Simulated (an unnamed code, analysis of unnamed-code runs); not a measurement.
# monolayer CdCl2 with V_Cl, part 3 of 3

We look for the structure, spin, formation energy and gap states of neutral V_Cl in monolayer CdCl2. Model: a cell of 27 host atoms with 1 Cl taken out.

unnamed code; plane-wave PAW DFT, PBE; supercells relaxed in a periodic cell with vacuum, the primitive cell and the final single points with the Coulomb interaction cut along the normal.

So far, gap on the k-mesh (eV): step 4 (band edges against the vacuum level) 3.89.

## (6) Energies and states on the vacuum scale

Level of this step: plane-wave PAW DFT, PBE, Coulomb cut-off along the normal; single point of a defect in a monolayer on the structure relaxed with PBE (unnamed code).

Single points with the cut-off give energies without the images along the normal, and levels against the vacuum; the images in the plane remain.

The cell differs from the one that the last finished run ended in (c 17.000 → 33.000 Å).

The input, q0_M1.point.pbe/input.yaml:

```yaml
crystal:
  lattice:
    - [11.71922027, 0.0, 0.0]
    - [-5.85961013, 10.14914246, 0.0]
    - [0.0, 0.0, 33.0]
  atoms:
    - { symbol: Cd, position: [0.22310442, 0.10956728, 0.50076062] }
    - { symbol: Cl, position: [0.33409314, -0.00342845, 0.45766399] }
[... 1 atom line left out ...]
    - { symbol: Cd, position: [0.21179484, 0.43457646, 0.49380796] }
    - { symbol: Cl, position: [0.32672591, 0.32642186, 0.45475401] }
[... 2 atom lines left out ...]
    - { symbol: Cl, position: [0.3363752, 0.6618185, 0.45598818] }
[... 4 atom lines left out ...]
    - { symbol: Cd, position: [0.5484661, 0.45529216, 0.5032737] }
[... 1 atom line left out ...]
    - { symbol: Cd, position: [0.5628552, 0.77956082, 0.49561475] }
[... 1 atom line left out ...]
    - { symbol: Cl, position: [0.4477886, 0.88094536, 0.54268751] }
[... 8 atom lines left out ...]
    - { symbol: Cl, position: [0.77444626, 0.8851581, 0.5436246] }
  periodic: [true, true, false]
basis:
  ecutwfc: 420
  xc_grid: 2
hamiltonian:
  xc: pbe
kpoints:
  mp_grid: { grid: [1, 1, 1] }
magnetization:
  spin_polarized: true
  initial_magnetization: 1
  spin_locking: { lock_magnetization: hard }
scf:
  occupations: { method: fixed }
  max_iter: 80
output:
  forces: true
  eigenvalues: true
  eigenstates: { localisation: true }
  populations: true
  band_densities: [{ bands: [v1, v1] }, { bands: [c1, c1] }]
  write_density: true
  write_potential: true
  volumetric_format: npy
checkpoint:
  write: "../q0_M1.point.pbe.run"
  compress: false
  write_wavefunctions: false
  write_every: 100000
```

Run with:

```sh
$ dft run input.yaml --threads 4 --pin off --max-ram 15073MiB --backend cpu --events-out ev --progress --plain --runs-dir out
```

Numbers of over 12 decimals in the logs are rounded to 6 here.

Log:

```text
[...]
Crystal: 26 atoms, lattice volume = 3925.021 Å³
Basis set: ecut = 420 eV, 76821 PW (Γ), exchange–correlation on 160×160×450 points (8 copies of the dense FFT grid, shifted against one another)
Bands: 180, of which v1, the nominal top of the filled ones, is band 150 counted from 1 (149 counted from 0)
Symmetry: 1 space group operations
[...]
k-points: 1
[...]
Starting moments: Σ|m| = 1 μB on 26 of 26 sites
[...]
SCF iter   1: F=—  HF=-92674.031224 eV  |F-HF|=—  |Δ(HF+E_count)|=         —  Δρ=7.37e-3 (↑7.04e-3 ↓7.37e-3)  dr2=1.91e1  dr2_m=2.68e-2  M=1.000 μB ∫|m|=1.003 μB  β_m=0.30  ethr=3.10e-3  ⟨swp⟩=7.0  Hψ=1346  notcnv=0  defer=54
[...]
SCF iter  12: F=-92667.996643 eV  HF=-92667.996643 eV  |F-HF|=1.15e-9  |Δ(HF+E_count)|=   4.76e-9  Δρ=9.84e-8 (↑9.84e-8 ↓7.11e-8)  dr2=5.49e-10  dr2_m=8.49e-11  M=1.000 μB ∫|m|=1.047 μB  ethr=1.80e-12  ⟨swp⟩=13.0  Hψ=2126  notcnv=0
SCF 1 converged in 12 iterations: F = -92667.996643 eV  dr2 = 5.49e-10
[...]
WARN: The output density's exchange-correlation potential varies sharply where the density is thin. Do not read a vacuum level from v_tot or v_xc, or from such a field of the output density. [...]
SCF converged after 12 iterations
Stability checked in part: among states of this total moment the steps that led to this state did not find it unstable. No probe was made; neither looks for a lower state of another moment (fixed_total_moment; see scf.lower_state_search)
Magnetization: 1.0000 μB (150.0000 up, 149.0000 down)
Absolute magnetization: 1.0589 μB (∫|ρ↑−ρ↓|, with the PAW one-centre terms)
[...]
Per-site moments (μB) at R_I (Å): [(0.00176357, 1.090360), (0.00247366, 1.097800), (0.00674332, 1.097781), [... 23 left out ...]
Free energy (F): -92667.996643 eV
[...]
Internal energy: -92667.996643 eV  (E = F + TS)
E sigma→0 (E₀):  -92667.996643 eV
Fermi energy:    -5.207004 (↑ -5.207004, ↓ -7.977192) eV
[...]
--- Forces (eV/Å), atoms counted from 1 ---
  atom   1  Cd     0.00156499    -0.00749620     0.00069853
  atom   2  Cl     0.00183429     0.00740209    -0.01008401
  atom   3  Cl     0.00635894     0.00917164     0.00322112
  atom   4  Cd    -0.00212616    -0.00632076    -0.00159260
  atom   5  Cl     0.00246289     0.01184076     0.00364021
  atom   6  Cl     0.01446017     0.00001274     0.00397405
  [... 1 atom left out ...]
  atom   8  Cl     0.01160114    -0.00810756     0.00575135
  [... 4 atoms left out ...]
  atom  13  Cd    -0.00220937     0.00131433    -0.00291262
  [... 1 atom left out ...]
  atom  15  Cd     0.00688512     0.00049570    -0.00082094
  atom  16  Cl    -0.00805748    -0.00476357     0.00915999
  atom  17  Cl     0.01127562    -0.01455887     0.00595887
  [... 8 atoms left out ...]
  atom  26  Cl    -0.00631743    -0.00783722    -0.00098923
  max |Σ_I F_I| component: 8.14e-6 eV/Å
--- Band table (eV) ---
[...]
° read free of the cell's end (the report's vacuum.weakly_bound_levels)
--- Löwdin populations: 26 sites ---
  site symbol       q [e]    m [muB]
     0     Cd     18.6606     0.0069
     1     Cl      7.5850     0.0030
     2     Cl      7.5834     0.0083
     3     Cd     18.7262     0.0750
     4     Cl      7.5719     0.0607
     5     Cl      7.5823     0.0072
  [... 1 atom left out ...]
     7     Cl      7.5730     0.0307
  [... 4 atoms left out ...]
    12     Cd     18.9572     0.3450
  [... 1 atom left out ...]
    14     Cd     18.7586     0.1105
    15     Cl      7.5718     0.0712
    16     Cl      7.5838     0.0098
  [... 8 atoms left out ...]
    25     Cl      7.5831     0.0122
  spilling = 0.005524 (of n_electrons = 299.000000)
--- Band densities, each state counted as filled ---
  window                                       electrons  max residual (eV)  cut levels
  bands: [v1, v1]                    1.000000 + 1.000000             3.1e-4           0
  bands: [c1, c1]                    1.000000 + 1.000000             2.5e-4           0
```

The job ended after 57 s (4 threads of Arm Neoverse V2, shared host; peak memory 4.4 GiB; 3.7 min of CPU time).

With the cut-off the largest force on the relaxed structure is 0.021 eV/Å, so the structure stays at rest.

From eigenstates.tsv, first k-point; energies on the run's zero. The participation number counts the atoms that a state is spread over, of 26; bands count from 0.

```csv
spin,band,energy (eV),occupation,participation,largest share on,share
down,143,-8.049,1.00,11.5,Cl5,0.15
down,144,-8.043,1.00,14.5,Cl16,0.15
down,145,-8.034,1.00,13.6,Cl25,0.13
down,146,-8.013,1.00,11.5,Cl20,0.15
down,147,-7.995,1.00,8.6,Cl14,0.18
down,148,-7.977,1.00,8.8,Cl19,0.17
down,149,-4.811,0.00,8.6,Cd13,0.27
down,150,-3.688,0.00,14.6,Cd13,0.20
down,151,-3.453,0.00,7.6,Cd15,0.31
down,152,-3.377,0.00,5.7,Cd4,0.38
down,153,-3.136,0.00,8.2,Cd18,0.24
up,144,-8.058,1.00,13.6,Cl16,0.16
up,145,-8.043,1.00,13.2,Cl25,0.13
up,146,-8.019,1.00,10.8,Cl19,0.17
up,147,-8.002,1.00,11.1,Cl17,0.12
up,148,-7.994,1.00,11.9,Cl12,0.16
up,149,-5.207,1.00,6.5,Cd13,0.33
up,150,-3.821,0.00,16.1,Cd13,0.18
up,151,-3.574,0.00,7.9,Cd15,0.31
up,152,-3.471,0.00,5.7,Cd4,0.38
up,153,-3.144,0.00,8.5,Cd18,0.23
up,154,-3.094,0.00,9.2,Cd21,0.24
```

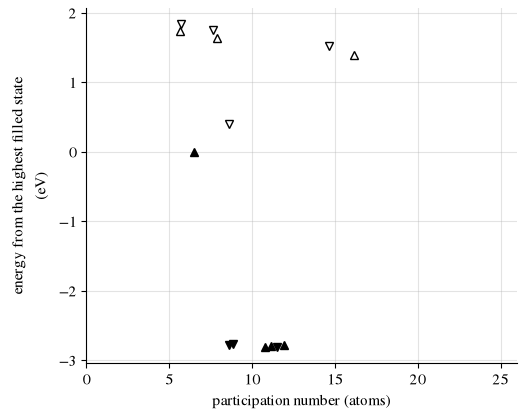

States next to the filling edge at the first k-point: energy against spread. Filled marks are occupied, open marks empty; triangles up and down are the spins.

Under PBE at the zone centre alone, the highest filled state is spin up, spread over 6 of 26 atoms, and the lowest empty one, 0.40 eV above it, is spin down, spread over 9 of 26 atoms.

Löwdin populations of the atoms near the centre, and their excess over far atoms of the same element, which can also hold differences between inequivalent host sites (the log counts sites from 0):

```csv
atom,distance from the centre (Å),electrons,excess
Cd13,2.46,18.957,0.296
Cd15,2.77,18.759,0.098
Cd4,2.88,18.726,0.065
Cl8,3.62,7.573,-0.017
Cl5,3.74,7.572,-0.018
Cl17,3.79,7.584,-0.006
Cl16,3.80,7.572,-0.018
Cl6,3.81,7.582,-0.008
```

The largest moments in the atoms' spheres: Cd13 0.13, Cl16 0.07, Cl5 0.06, Cd15 0.03, Cl8 0.03, Cl23 0.03 μB.

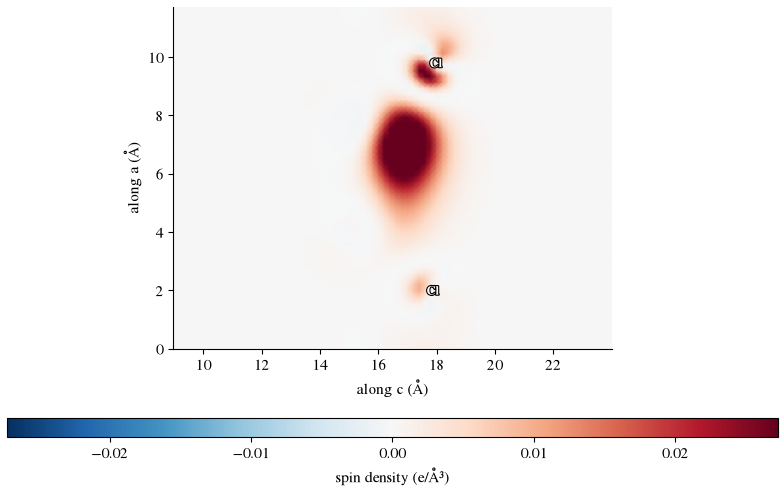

Spin density in the ca plane at fractional y = 0.556, through the centre, with atoms of Cl within 0.45 Å of it. The far vacuum is left out of the map.

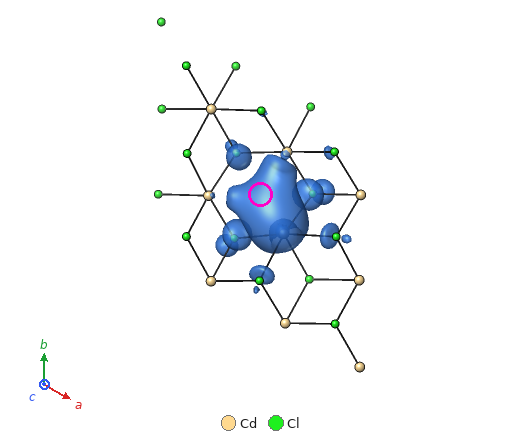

Surface of spin density = 0.012 e/Å³, which holds about 50 % of the integral of its size. A ring marks the centre wherever it is empty. Bonds to atoms that aren't drawn are left out.

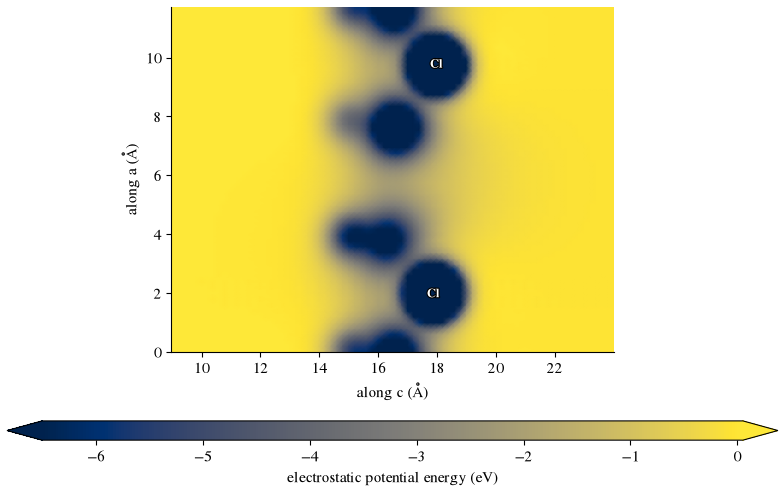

Electrostatic potential energy in the ca plane at fractional y = 0.556, through the centre, with atoms of Cl within 0.45 Å of it. With pseudopotentials it is smooth inside the atoms' cores, unlike the true potential. The far vacuum is left out of the map.

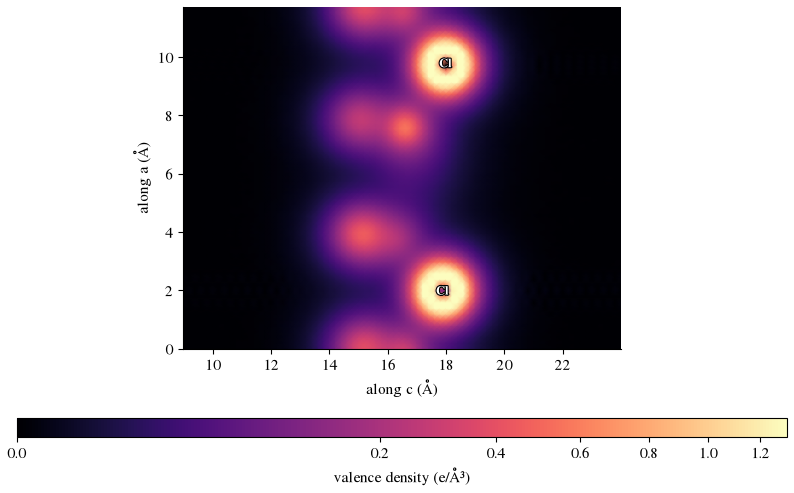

Valence density in the ca plane at fractional y = 0.556, through the centre, with atoms of Cl within 0.45 Å of it. It is the smooth field of the valence electrons, not physical close to the nuclei. The colour scale is stretched toward low values. The far vacuum is left out of the map.

Formation energy from total energies, with Cl (Cl2 molecule) as references:

| total moment (μB) | formation energy (eV) |
| --- | --- |
| 1 | 3.09 |

At the limits that the elements set: 1.40 eV (Cd-rich) and 3.09 eV (Cl-rich); other compounds of these elements are not counted.

Levels in the gap that spread over about a quarter of the atoms at most (wider ones, and those within about 0.1 eV of an edge, are left out):

```
spin  occupation  above the perfect sheet's valence top (eV)  atoms it spreads over
  up        1.00                                        2.82                    6.5
```

## (7) Outcome

```yaml
valence_top_of_the_perfect_sheet_below_vacuum: 8.03 eV
gap_of_the_perfect_sheet_pbe: 3.89 eV
largest_displacement_common_shift_taken_out: 0.24 Å
atoms_nearest_to_the_centre: Cd 2.46, Cd 2.77, Cd 2.88, Cl 3.62, Cl 3.74, Cl 3.79, Cl 3.80, Cl 3.81 Å
formation_energy_elements_as_references_pbe: 3.09 eV
moment_of_the_lowest_state_among_those_obtained: 1 μB
levels_over_0p1_ev_inside_the_gap_on_about_a_quarter_of_the_atoms_or_fewer: 1
further_levels_over_0p1_ev_inside_the_gap_spread_wider: 1
```

What this shows: Under PBE the neutral defect costs 3.09 eV against the perfect sheet and the elements' reference phases, with the moment held at 1 μB, the only one obtained. 1 localised Kohn–Sham level lies inside the gap, counting those on about a quarter of the atoms or fewer and clear of the band edges; the highest filled one is 2.82 eV above the valence top. 1 more level lies inside the gap, spread over more atoms. What this leaves open: the images lie 11.7 Å apart in the plane; semilocal functionals make the gap too small and spread bound carriers; Kohn–Sham levels are not transition levels, and excitons, strong in sheets, are left out; the binding of the gas molecule that sets a chemical potential is uncorrected; a free-standing sheet, no substrate.

[Logs are printed without paths, hosts, clocks, repeated set-up lines and the standing remarks that a program may print on its own settings, such as how far it seeks lower states.]

[Hosts, paths, dates, database ids (printed as entryN), source tags and the programs' standing remarks are cut or masked in the printed files.]

[Maps of the electrostatic potential energy from the unnamed code leave out the sawtooth potential of an applied field or a dipole correction, so their vacuum need not be flat.]
